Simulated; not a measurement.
# V_O (site 1) in La2O3 (P-3m1): charge-transition levels and formation energies, part 2 of 2

Wanted: the transition levels of a vacancy in La2O3 (P-3m1), from a cell of 30 host atoms with 1 O taken out.

Place-levels on PBEsol runs: charge-transition levels and formation energies with image-charge correction and potential alignment at the atomic sites; PAW set soft_1.

So far: Set-up; The runs of each charge state; Levels against the band edges, PBEsol.

## 3. Levels against the band edges, PBEsol (continued)

Levels between the charges placed, in eV above the valence top:

|  | gap (eV) | (+2/+1) | (+1/0) | (0/−1) |
| --- | --- | --- | --- | --- |
| PBEsol | 3.78 | 1.91 | 3.04 | 3.76 |

Corrections by state:

| charge | moment (μB) | image terms and alignment (eV) | band filling (eV) | ε used | over the lowest of its charge, as the program ranks them, band filling apart (eV) |
| --- | --- | --- | --- | --- | --- |
| +2 | 0.0 | 0.529 | - | principal values (26.30, 26.30, 27.07) | 0.000 |
| +1 | 1.0 | 0.087 | - | principal values (26.30, 26.30, 27.07) | 0.000 |
| 0 | 0.0 | 0.000 | - | - | 0.000 |
| −1 | 1.0 | 0.114 | - | principal values (26.30, 26.30, 27.07) | 0.000 |
| 0 | 2.0 | 0.000 | - | - | 0.548 |

The charged structures listed were also run neutral, and place-levels reads from each pair, by the potential or the spins, how wide the charge is by which they differ; that can be the carrier of either run.

| charge | rms radius (Å) | spread where it is widest against the cell (Å) | wide from (Å) | reading |
| --- | --- | --- | --- | --- |
| +2 | 2.5 | 1.13 | 1.02 | wide |
| +1 | 2.1 | 1.07 | 1.02 | wide |
| −1 | 2.5 | 1.34 | 1.02 | wide |

The neutral runs of these pairs need not share the spin of the lowest neutral state, and very wide values only mean spread over the cell.

From the program's caveats on the states, each cut to its opening words:

- charge +2, +1 (1 μB): it parts from the run at its places by a charge that spreads by about 1.1 Å along one vector (1 Å or more is wide), by its potential at epsilon [4.91, 4.91, [...]
- charge +2: its alignment with the host at atomic sites is doubtful: the mean over the far sites moves by -0.0517 eV from their farther parts to their nearer, more than [...]
- charge +2: the far atoms show a dipole or second moment of the defect's charge, for which the correction takes or leaves out 0.536 eV: further moments aren't read, and [...]
- charge +2: its sublattices stand up to 0.0421 Å off the host's, which by the two runs' forces adds about -0.05 eV to its energy against the host's, and moves the band [...]
- charge +1 (1 μB): the far atoms show a dipole or second moment of the defect's charge, for which the correction takes or leaves out 0.189 eV: further moments aren't read, and [...]
- charge +1 (1 μB): its sublattices stand up to 0.0226 Å off the host's, which by the two runs' forces adds about -0.02 eV to its energy against the host's, and moves the band [...]
- charge 0: its sublattices stand up to 0.0136 Å off the host's, which by the two runs' forces adds about -0.01 eV to its energy against the host's, and moves the band [...]
- charge −1 (1 μB): it parts from the run at its places by a charge that spreads by about 1.3 Å along one vector (1 Å or more is wide), by its potential at epsilon [4.91, 4.91, [...]
- charge −1 (1 μB): the far atoms show a dipole or second moment of the defect's charge, for which the correction takes or leaves out 0.117 eV: further moments aren't read, and [...]
- charge −1 (1 μB): its sublattices stand up to 0.0246 Å off the host's, which by the two runs' forces adds about -0.01 eV to its energy against the host's, and moves the band [...]
- charge −1 (1 μB): its displacements don't fall off away from the defect: farther atoms stand 0.032 Å off the host's places
- charge 0 (2 μB): its sublattices stand up to 0.0420 Å off the host's, which by the two runs' forces adds about -0.02 eV to its energy against the host's, and moves the band [...]
- charge 0 (2 μB): its moments are held at its close (magnetization.spin_locking), by a field of 0.115 eV a Bohr magneton, and its energy and levels are of the state that this [...]

The host's formation energy from the elements is -3.461 eV per atom; it sets how far the chemical potentials can move.

Limit set by the element alone; other compounds of these elements are not counted. Chemical potentials from the elements' reference states: La 0.00 eV, O -5.77 eV. Formation energies (La-rich), with the Fermi level at the valence top and at the conduction bottom (gap 3.78 eV):

| charge | at valence top (eV) | at conduction bottom (eV) | correction included (eV) |
| --- | --- | --- | --- |
| +2 | -4.41 | 3.14 | 0.53 |
| +1 | -2.50 | 1.28 | 0.09 |
| 0 | 0.54 | 0.54 | 0.00 |
| −1 | 4.31 | 0.53 | 0.11 |

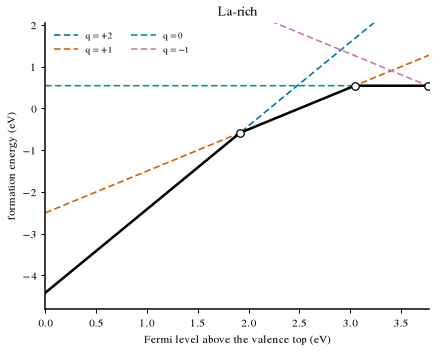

Formation energy against Fermi level; the thick line follows the lowest charge state and circles mark the transition levels.

Limit set by the element alone; other compounds of these elements are not counted. Chemical potentials from the elements' reference states: O 0.00 eV, La -8.65 eV. Formation energies (O-rich), with the Fermi level at the valence top and at the conduction bottom (gap 3.78 eV):

| charge | at valence top (eV) | at conduction bottom (eV) | correction included (eV) |
| --- | --- | --- | --- |
| +2 | 1.36 | 8.91 | 0.53 |
| +1 | 3.27 | 7.05 | 0.09 |
| 0 | 6.31 | 6.31 | 0.00 |
| −1 | 10.08 | 6.30 | 0.11 |

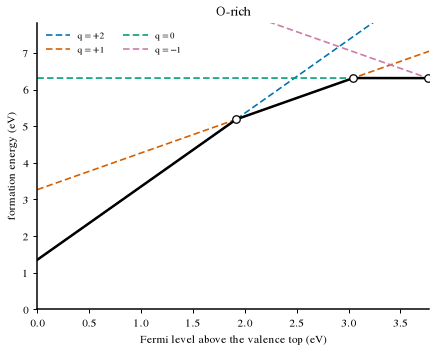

Formation energy against Fermi level; the thick line follows the lowest charge state and circles mark the transition levels.

## 4. The same at the relaxations' own k-points

The relaxations' own energies give the levels at their sampling, for comparison.

levels.relax_mesh.yaml reads:

```yaml
host:
  run: host.relax.run
  levels_from: { run: edges.relax.run }
states: [qm1_M1.relax.run, q0.relax.run, qp1_M1.relax.run, qp2.relax.run, q0_M2.relax.run]
chemical_potentials:
  O:
    energy: -558.291301
    dataset: <sha256 of the dataset>
```

Run with:

```bash
$ dft place-levels levels.relax_mesh.yaml -- --threads 4 --pin off --max-ram 7536MiB
```

The program printed:

```text
(+2/+1) 1.900 eV above the valence edge, 1.878 eV under the conduction edge
(+1/0) 2.995 eV above the valence edge, 0.783 eV under the conduction edge
(0/-1) 3.704 eV above the valence edge, 0.074 eV under the conduction edge
formation energy of charge +2: +1.327 eV with the Fermi level at the valence edge
formation energy of charge +1: +3.227 eV with the Fermi level at the valence edge
formation energy of charge 0: +6.222 eV with the Fermi level at the valence edge
formation energy of charge -1: +9.926 eV with the Fermi level at the valence edge
  edges by pbesol of host.levels_from (edges.relax.run), its mesh sampled to repeats of 30.21 Å (the valence edge +0.053 eV and the conduction edge -0.107 eV from those of the host's own run), gap 3.778 eV; the host is sampled to repeats of 6.77 Å
[... the lines on each state left out ...]
```

Elapsed: 0.2 s, on 4 threads of Arm Neoverse V1, shared host.

Levels between neighbouring charges, in eV above the valence top:

|  | gap (eV) | (+2/+1) | (+1/0) | (0/−1) |
| --- | --- | --- | --- | --- |
| one point at (¼, ¼, ¼) | 3.78 | 1.90 | 3.00 | 3.70 |
| a 2×2×2 shifted mesh | 3.78 | 1.91 | 3.04 | 3.76 |

Going from one point at (¼, ¼, ¼) to a 2×2×2 shifted mesh moves the levels that carry no band-filling term by up to 0.06 eV and formation energies against the elements by up to 0.15 eV.

## 5. What came out

| Item | Value |
| --- | --- |
| gap of the host | 3.78 eV (PBEsol) |
| level (plus 2/plus 1) | 1.91 eV above the valence top |
| level (plus 1/0) | 3.04 eV above the valence top |
| level (0/minus 1) | 3.76 eV above the valence top |
| lowest of the charges placed, just above the valence top (0.02 eV) | +2 |
| lowest of the charges placed, just below the conduction bottom (0.02 eV) | 0 |
| lowest formation energy at mid-gap of the charges run, La-rich | -0.64 eV |
| lowest formation energy at mid-gap of the charges run, O-rich | 5.13 eV |

What this shows: Of the charges placed (−1, 0, +1 and +2), the lowest changes at 1.91 eV (+2/+1) and 3.04 eV (+1/0) above the valence top, in a gap of 3.78 eV. (0/−1) lies 0.01 eV from a band edge, less than the doubt on such levels. Charges above +2 were not placed, so these runs say nothing of levels that involve them. States placed: +2 at 0 μB; +1 at 1 μB; 0 at 0 μB and 2 μB; −1 at 1 μB. Other spin states or structures, where not listed, weren't placed. Going from one point at (¼, ¼, ¼) to a 2×2×2 shifted mesh moves the levels that carry no band-filling term by up to 0.06 eV and formation energies against the elements by up to 0.15 eV. The program doubts the alignment of potentials for at least one state, a sign that the cell is small. Limits: the images are only 6.8 Å apart; PBEsol makes the gap too small and tends to spread out bound carriers; where a gas molecule sets a chemical potential or the host's formation energy, its binding is uncorrected; spin–orbit coupling, which can matter with heavy atoms, is left out; force components of up to 0.22 eV/Å remain in a run at the final settings.

[Logs are printed without paths, hosts, clocks, repeated set-up lines and the standing remarks that a program may print on its own settings, such as how far it seeks lower states.]

[Hosts, paths, dates, database ids (printed as entryN), source tags and the programs' standing remarks are cut or masked in the printed files.]

[Where a table of states has a column of steps, it counts the stored structures, which are thinned; the runs took as many ionic steps or more.]

[A defect's name tells the site on which it was built; relaxed atoms can leave that site.]

[For some hosts the program warned that the k-mesh of the response run may be too coarse for force constants and the static dielectric constant; such warnings are not shown here.]
